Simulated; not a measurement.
# ZnCl₂: absorption of a single sheet

A sheet of ZnCl₂, a = 3.599 Å and b = 3.601 Å in the plane at 60.1°. Its cell was built from a single layer of CdCl₂, with all Cd replaced by Zn. The run used PBE, from independent transitions between the bands, on a mesh of 16 × 16 × 1 k-points, with Gaussian lines of 0.17 eV full width. The curve is for a free sheet in a vacuum, with light falling on it at a right angle.

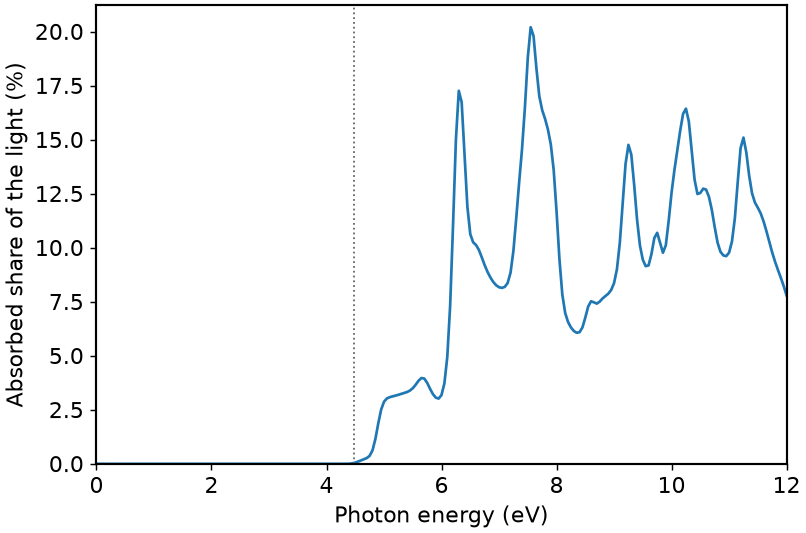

The dotted line marks the smallest vertical gap on the mesh, 4.48 eV. In the range drawn absorption is strongest at 7.5 eV, where the sheet takes up 20.2 % of the light. The first maximum lies at 5.7 eV with 4.0 %. At 5 eV it absorbs 2.9 %.

The attraction between electron and hole, which binds excitons especially strongly in sheets, is left out. Local fields are left out too. PBE as a rule gives too small a gap, which the missing attraction, strong in sheets, offsets in part. Whether the sheet is stable in this form isn't tested.

Values given without a source come from calculations.

Measured cost: 22 s on 4 threads of Intel Xeon 6975P-C (Granite Rapids), shared host (SCF and optical response, PBE, ZnCl2, 3 atoms, k-mesh 9×9×1, cutoff 420 eV, dense mesh 16×16×1).
